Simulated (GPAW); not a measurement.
# Collinear magnetic orders of FeClO with GPAW, part 2 of 2

Aim: find out whether FeClO carries moments, and which collinear order costs least.

GPAW 26.7.0; PBE with U = 4.5 eV on Fe d; plane waves with GPAW's PAW setups, scalar-relativistic.

So far, largest spin moment in the augmentation sphere (μB): step 2 (start 1: ferro ++) 4.18; step 3 (run 2 (antiferro +-)) 4.17.

The database entry behind the starting cell differs from later determinations by our own check (an axis about 3.3 % short against later determinations), so it need not match the best structure at ambient conditions.

### 4. Order 3, typed as antiferro q=(1/2,0,0) +-+-

Reversing part of the moments tests the sign of the couplings between them.

The cell is doubled to 12 atoms to hold this order. Its mesh is chosen so that both cells sample the same points.

order3.py

```python
import json
import numpy as np
from ase import Atoms
from ase.parallel import paropen, parprint
from gpaw import GPAW

atoms = Atoms(['Fe', 'Fe', 'Fe', 'Fe', 'Cl', 'Cl', 'Cl', 'Cl', 'O', 'O', 'O', 'O'],
    cell=[[6.6, 0.0, 0.0],
         [0.0, 3.75, 0.0],
         [0.0, 0.0, 7.65]],
    scaled_positions=[[0.0, 0.5, 0.097],
         [0.5, 0.5, 0.097],
         [0.25, 0.0, 0.903],
         [0.75, 0.0, 0.903],
         [0.25, 0.5, 0.305],
         [0.75, 0.5, 0.305],
         [0.0, 0.0, 0.695],
         [0.5, 0.0, 0.695],
         [0.25, 0.5, 0.917],
         [0.75, 0.5, 0.917],
         [0.0, 0.0, 0.083],
         [0.5, 0.0, 0.083]],
    pbc=True,
    magmoms=[4.0, -4.0, 4.0, -4.0, 0.0, 0.0, 0.0, 0.0, 0.0, 0.0, 0.0, 0.0])
atoms.calc = GPAW(mode={'name': 'pw', 'ecut': 700},
    xc='PBE',
    kpts={'size': (4, 6, 4), 'gamma': True},
    occupations={'name': 'fermi-dirac', 'width': 0.05},
    convergence={'density': 1e-05, 'energy': 1e-05},
    maxiter=200,
    setups={'Fe': ':d,4.5'},
    symmetry={'tolerance': 1e-4},
    txt='order3.txt')
e = atoms.get_potential_energy(force_consistent=True)
res = {'free_energy': e, 'energy_sigma0': atoms.get_potential_energy(), 'fermi_energy': atoms.calc.get_fermi_level()}
res['moments'] = atoms.get_magnetic_moments().tolist()
res['total'] = atoms.get_magnetic_moment()
parprint('site moments (muB):', np.round(res['moments'], 3))
parprint(f"total moment: {res['total']:.3f} muB")
parprint(f'free energy: {e:.6f} eV')
atoms.calc.write('order3.gpw')
with paropen('results.json', 'w') as f:
    json.dump(res, f)
```

Started as:

```console
$ OMP_NUM_THREADS=1 mpirun -n 4 gpaw python order3.py > order3.log
```

Numbers of over 12 decimals in the logs are rounded to 6 here.

Log:

```text
site moments (muB): [ 4.159 -4.159  4.159 -4.159 -0.005  0.005 -0.005  0.005  0.155 -0.155
  0.155 -0.155]
total moment: -0.000 muB
free energy: -69.809954 eV

--- order3.txt ---
Input parameters:
  mode=PW(ecut=700),
  convergence={'density': 1e-05, 'energy': 1e-05},
  kpts=MonkhorstPack(size=(4, 6, 4), gamma=True),
  maxiter=200,
  occupations=Occupations(name='fermi-dirac', width=0.05),
  setups={'Fe': ':d,4.5'},
[...]
|         48 |         6.084 |     0.000 |         6.084 |     0.000 |
|         49 |         6.256 |     0.000 |         6.256 |     0.000 |
|        ... |               |           |               |           |
|         54 |        11.562 |     0.000 |        11.562 |     0.000 |

Gap: 1.387 eV
Transition (v -> c):
  (s=1, k=39, n=41, [0.50, 0.50, 0.50]) -> (s=1, k=30, n=42, [0.50, 0.00, 0.50])
Direct/indirect transitions are different
Direct gap: 1.995 eV
Transition at: (s=1, k=2, n=41, [0.00, 0.00, 0.50])

[key lines of the parts left out:]
Free energy:     -69.809954
Converged in 15 steps
dipole moment: (-59.481441, -67.593937, -0.000149)  # |e|*Ang
Fermi level: 4.312
```

Elapsed: 2 min, on 4 MPI ranks of Intel Xeon 6975P-C (Granite Rapids), shared host; peak memory 1.9 GiB.

Spin moment in the augmentation sphere by atom:

```tsv
atom	spin moment in the augmentation sphere (μB)
Fe1	4.16
Fe2	-4.16
Fe3	4.16
Fe4	-4.16
Cl5	-0.01
Cl6	0.01
Cl7	-0.01
Cl8	0.01
O9	0.15
O10	-0.15
O11	0.15
O12	-0.15
```

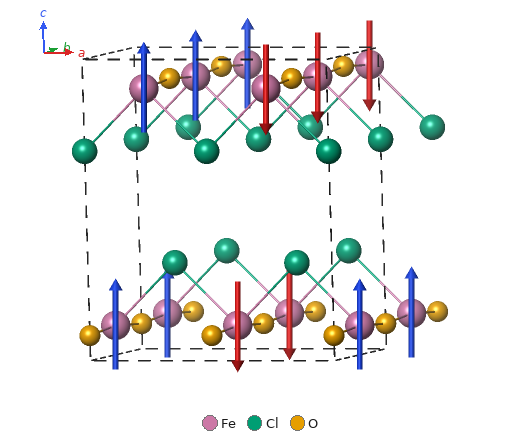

Spin moment in the augmentation sphere as arrows, the longest 4.16 μB. Up and down stand for the sign. Arrows give size and sign along the axis of quantisation, drawn up and down the page. The two directions have two colours. 1×2×1 cells are drawn. Some periodic images of atoms are drawn too.

This step gave:

```yaml
magnetization: 0 μB
final_state: antiferromagnetic
```

It lies 29.7 meV a seeded atom under the first start, and its largest moment is 4.16 μB against 4.18 μB.

### 5. Order 4, typed as antiferro q=(0,1/2,0) +-+-

An opposed order shows whether the pairs that it reverses prefer unlike signs.

The cell is doubled to 12 atoms to hold this order. Its mesh is chosen so that both cells sample the same points.

order4.py

```python
import json
import numpy as np
from ase import Atoms
from ase.parallel import paropen, parprint
from gpaw import GPAW

atoms = Atoms(['Fe', 'Fe', 'Fe', 'Fe', 'Cl', 'Cl', 'Cl', 'Cl', 'O', 'O', 'O', 'O'],
    cell=[[3.3, 0.0, 0.0],
         [0.0, 7.5, 0.0],
         [0.0, 0.0, 7.65]],
    scaled_positions=[[0.0, 0.25, 0.097],
         [0.0, 0.75, 0.097],
         [0.5, 0.0, 0.903],
         [0.5, 0.5, 0.903],
         [0.5, 0.25, 0.305],
         [0.5, 0.75, 0.305],
         [0.0, 0.0, 0.695],
         [0.0, 0.5, 0.695],
         [0.5, 0.25, 0.917],
         [0.5, 0.75, 0.917],
         [0.0, 0.0, 0.083],
         [0.0, 0.5, 0.083]],
    pbc=True,
    magmoms=[4.0, -4.0, 4.0, -4.0, 0.0, 0.0, 0.0, 0.0, 0.0, 0.0, 0.0, 0.0])
atoms.calc = GPAW(mode={'name': 'pw', 'ecut': 700},
    xc='PBE',
    kpts={'size': (8, 3, 4), 'gamma': True},
    occupations={'name': 'fermi-dirac', 'width': 0.05},
    convergence={'density': 1e-05, 'energy': 1e-05},
    maxiter=200,
    setups={'Fe': ':d,4.5'},
    symmetry={'tolerance': 1e-4},
    txt='order4.txt')
e = atoms.get_potential_energy(force_consistent=True)
res = {'free_energy': e, 'energy_sigma0': atoms.get_potential_energy(), 'fermi_energy': atoms.calc.get_fermi_level()}
res['moments'] = atoms.get_magnetic_moments().tolist()
res['total'] = atoms.get_magnetic_moment()
parprint('site moments (muB):', np.round(res['moments'], 3))
parprint(f"total moment: {res['total']:.3f} muB")
parprint(f'free energy: {e:.6f} eV')
atoms.calc.write('order4.gpw')
with paropen('results.json', 'w') as f:
    json.dump(res, f)
```

Started as:

```console
$ OMP_NUM_THREADS=1 mpirun -n 4 gpaw python order4.py > order4.log
```

Log:

```text
site moments (muB): [ 4.12  -4.12   4.12  -4.12   0.119 -0.119  0.119 -0.119  0.111 -0.111
  0.111 -0.111]
total moment: 0.000 muB
free energy: -70.148541 eV

--- order4.txt ---
Input parameters:
  mode=PW(ecut=700),
  convergence={'density': 1e-05, 'energy': 1e-05},
  kpts=MonkhorstPack(size=(8, 3, 4), gamma=True),
  maxiter=200,
  occupations=Occupations(name='fermi-dirac', width=0.05),
  setups={'Fe': ':d,4.5'},
[...]
|         48 |         6.566 |     0.000 |         6.566 |     0.000 |
|         49 |         6.698 |     0.000 |         6.698 |     0.000 |
|        ... |               |           |               |           |
|         54 |        11.077 |     0.000 |        11.077 |     0.000 |

Gap: 1.958 eV
Transition (v -> c):
  (s=1, k=6, n=41, [0.00, 0.33, 0.50]) -> (s=1, k=0, n=42, [0.00, 0.00, 0.00])
Direct/indirect transitions are different
Direct gap: 1.970 eV
Transition at: (s=1, k=6, n=41, [0.00, 0.33, 0.50])

[key lines of the parts left out:]
Free energy:     -70.148541
Converged in 14 steps
dipole moment: (-59.469392, -67.576885, -0.000127)  # |e|*Ang
Fermi level: 4.103
```

Elapsed: 1.8 min, on 4 MPI ranks; peak memory 1.8 GiB.

This step gave:

```
magnetization  : 0 μB
final state    : antiferromagnetic
largest moment : 4.120 μB
```

It lies 114 meV a seeded atom under the first start, and its largest moment is 4.12 μB against 4.18 μB.

### 6. Order 5, typed as no spin polarisation

This run holds no moments, which gives a state to set the others against.

nospin.py

```python
import json
import numpy as np
from ase import Atoms
from ase.parallel import paropen, parprint
from gpaw import GPAW

atoms = Atoms(['Fe', 'Fe', 'Cl', 'Cl', 'O', 'O'],
    cell=[[3.3, 0.0, 0.0],
         [0.0, 3.75, 0.0],
         [0.0, 0.0, 7.65]],
    scaled_positions=[[0.0, 0.5, 0.097],
         [0.5, 0.0, 0.903],
         [0.5, 0.5, 0.305],
         [0.0, 0.0, 0.695],
         [0.5, 0.5, 0.917],
         [0.0, 0.0, 0.083]],
    pbc=True)
atoms.calc = GPAW(mode={'name': 'pw', 'ecut': 700},
    xc='PBE',
    kpts={'size': (8, 6, 4), 'gamma': True},
    occupations={'name': 'fermi-dirac', 'width': 0.05},
    convergence={'density': 1e-05, 'energy': 1e-05},
    maxiter=200,
    setups={'Fe': ':d,4.5'},
    symmetry={'tolerance': 1e-4},
    txt='nospin.txt')
e = atoms.get_potential_energy(force_consistent=True)
res = {'free_energy': e, 'energy_sigma0': atoms.get_potential_energy(), 'fermi_energy': atoms.calc.get_fermi_level()}
parprint(f'free energy: {e:.6f} eV')
atoms.calc.write('nospin.gpw')
with paropen('results.json', 'w') as f:
    json.dump(res, f)
```

Started as:

```console
$ OMP_NUM_THREADS=1 mpirun -n 4 gpaw python nospin.py > nospin.log
```

Log:

```text
free energy: -30.188556 eV

--- nospin.txt ---
Input parameters:
  mode=PW(ecut=700),
  convergence={'density': 1e-05, 'energy': 1e-05},
  kpts=MonkhorstPack(size=(8, 6, 4), gamma=True),
  maxiter=200,
  occupations=Occupations(name='fermi-dirac', width=0.05),
  setups={'Fe': ':d,4.5'},
  symmetry=Symmetry(tolerance=0.0001),
  xc=XC(name='PBE')

Diagonalizing LCAO Hamiltonian
Converting LCAO to pw mode
   .-------.
[...]
|        ... |               |           |
|         12 |         0.902 |     2.000 |
|         13 |         0.915 |     2.000 |
|         14 |         0.934 |     2.000 |
|         15 |         1.036 |     2.000 |
[...]
|         25 |         6.081 |     0.000 |
|         26 |         9.251 |     0.000 |
|         27 |        11.518 |     0.000 |
|        ... |               |           |
|         29 |        12.116 |     0.000 |

No gap
No difference between direct/indirect transitions

[key lines of the parts left out:]
Free energy:     -30.188556
Converged in 25 steps
dipole moment: (-29.681663, -33.729185, -0.000030)  # |e|*Ang
Fermi level: 2.961
```

Elapsed: 40 s, on 4 MPI ranks; peak memory 0.98 GiB; 2.7 min of CPU time.

Numbers from this step:

```yaml
final_state: non-magnetic (no spin polarisation)
```

It lies 2329 meV a seeded atom over the first start.

### 7. Energies of the orders

These are free energies at a smearing of 0.05 eV, so its entropy term is in the differences. They are divided by the number of seeded atoms, so that cells of unlike size compare. Wavevectors q in the names are fractions of the reciprocal vectors of the first run's cell.

Orders:

```tsv
start	final state	typed order kept	energy over the lowest (meV a seeded atom)	largest site moment (μB)	net moment (μB a primitive cell)	mesh matched	CPU time (s)
ferro ++	ferromagnetic	yes	114.3	4.182	10	yes	185.3
antiferro +-	antiferromagnetic	yes	116.2	4.171	0	yes	169.8
antiferro q=(1/2,0,0) +-+-	antiferromagnetic	yes	84.65	4.159	0	yes	482.3
antiferro q=(0,1/2,0) +-+-	antiferromagnetic	yes	0	4.12	0	yes	429.1
no spin polarisation	non-magnetic	-	2443	0	0	yes	160.7
```

### 8. Results

| Property | Result |
| --- | --- |
| lowest state found | antiferromagnetic (typed antiferro q=(0,1/2,0) +-+-) |
| largest site moment | 4.12 μB |
| next state | antiferromagnetic, 84.6 meV a seeded atom higher |
| run without spin seeds, over the lowest | 2443 meV a seeded atom |

The lowest state found is antiferromagnetic, reached from the start antiferro q=(0,1/2,0) +-+-, with moments up to 4.12 μB. The next state costs 85 meV a seeded atom. Under a U a spinless open shell is left with part-filled orbitals, which the U penalises, so its energy is no clean measure of what the moments gain. This is the lowest of 5 finished starts, no proof of the ground state.

[Logs and program files are shortened in this print: banners, set-up blocks, solver, clock and traceback lines can be left out without a mark of their own.]

[Logs are printed without paths, hosts, clocks, repeated set-up lines and the standing remarks that a program may print on its own settings, such as how far it seeks lower states.]

[Hosts, paths, dates, database ids (printed as entryN), source tags and the programs' standing remarks are cut or masked in the printed files.]

[Where a cell is said to come from a database of computed structures, the database is the Materials Project.]
